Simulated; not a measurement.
# Re (P6_3/mmc, 2 atoms in the cell): in-plane stress against strain, fitted and tested on a withheld row

System: Re (P6_3/mmc, 2 atoms in the cell), 2 Re in the cell. From the study “Re (P6_3/mmc, 2 atoms in the cell) under biaxial strain in the (0001) plane, that of a and b”.

Method: DFT LDA, scalar-relativistic, plane waves, PAW; PAW set soft_1. Settings shared by all rows: cutoff 420 eV. Spin-orbit coupling is left out, which can matter for the heavy elements here. The PAW files were made for PBE; the program adapts parts of them to the functional of the run, but their partial waves stay those of PBE, an approximation that was not tested in this session. Only the zone centre was solved, so an instability at another wavevector cannot show here.

Stress is positive in compression; energies are extrapolated to zero smearing, and E0 is that at rest; the edges not held and the atoms are relaxed in each cell; all runs use 18×18×12 k points and Methfessel-Paxton smearing of 0.2 eV.

The table, with one value held back:

```csv
strain (%),in-plane stress (GPa)
-4,41.41
-3,29.51
-2,18.57
-1,8.61
0,0.00
1,-7.44
2,-13.87
3,-19.60
4,?
```

Q: Fit the rows given and predict the in-plane stress at strain = 4 %.

**Law.** Hooke's law makes the stress proportional to the strain at first, and higher-order elasticity bends the line, so a cubic is fitted; stress is positive in compression. In symbols, σ = c0 + c1 x + c2 x² + c3 x³, x in %, with in-plane stress in GPa.

**Fit.** Least squares on 8 rows gives c0 = 0.09145, c1 = -8.1022, c2 = 0.53825 and c3 = -0.0057323.

```csv
strain (%),computed,fit,computed − fit
-4,41.41,41.479,-0.069
-3,29.51,29.397,0.113
-2,18.57,18.495,0.075
-1,8.61,8.738,-0.128
0,0.00,0.091,-0.091
1,-7.44,-7.478,0.038
2,-13.87,-14.006,0.136
3,-19.60,-19.526,-0.074
```

The slope at zero strain gives a biaxial modulus of −100 c1 = 810 GPa in the (0001) plane, that of a and b.

**Prediction.** At strain = 4 % the law predicts -24.072 GPa. The computed value is -24.41 GPa, 0.338 below the prediction (1.4 % of it). The row lies beyond the fitted rows, so this is an extrapolation. The miss is 3.5 times the rms residual of the fit, 0.096.

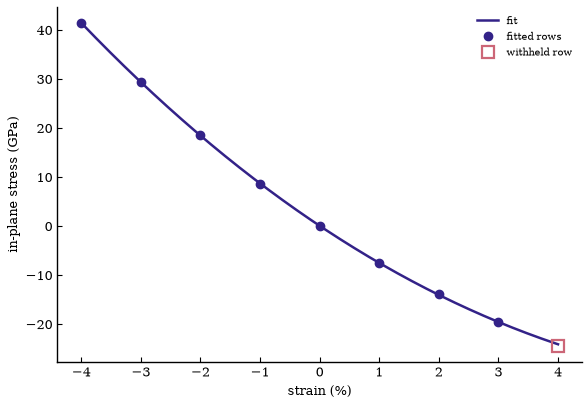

The rows, the fitted law and the withheld row.

Wall times in the study that this comes from, which may hold more runs than are used here (LDA, Re, 2 atoms, cutoff 420 eV), all on 4 threads of AMD EPYC (Zen 3), shared host:

| run | k-mesh | runs | wall time |
| --- | --- | --- | --- |
| cell relaxation | 9×9×4 | 1 | 11 s |
| cell relaxation | 18×18×10 | 1 | 33 s |
| cell relaxation | 18×18×12 | 9 | 28 to 46 s each |
| DFPT phonons | 18×18×12 | 9 | 75 s to 1.8 min each |

[Logs are printed without paths, hosts, clocks, repeated set-up lines and the standing remarks that a program may print on its own settings, such as how far it seeks lower states.]

[Hosts, paths, dates, database ids (printed as entryN), source tags and the programs' standing remarks are cut or masked in the printed files.]
